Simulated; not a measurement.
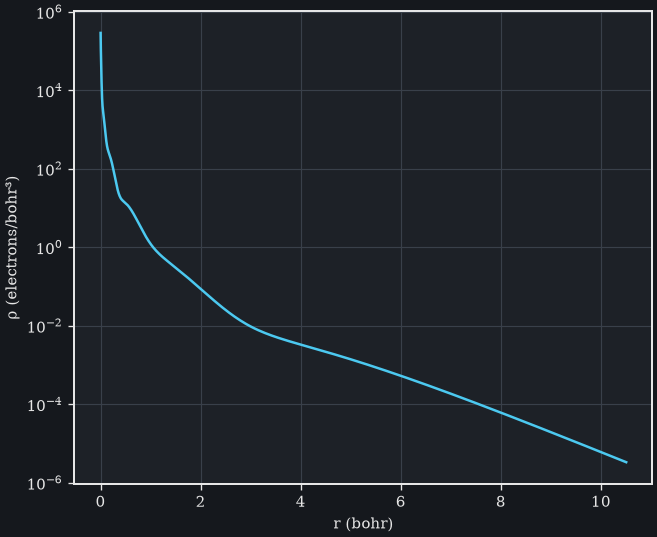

The neutral promethium atom; electrons: [Xe] 4f5 6s2. The calculation used the in-house radial solver at this level: scalar-relativistic Kohn-Sham, SCAN, spin-unpolarised, spherical densities, finite nucleus.

The plot shows the electron density ρ(r) on a logarithmic scale.

Question: Read the plot.

Answer: The density falls from 290000 electrons/bohr³ at the inner end (r = 0.00082 bohr) to 0.001 at r = 5.35 bohr, a common measure of the size of an atom or ion. The steps in the slope mark the shells; the radial density has its minima at 0.031, 0.13 and 0.40 bohr.

Timing: the run behind this took 0.6 s on one thread (processor not recorded).
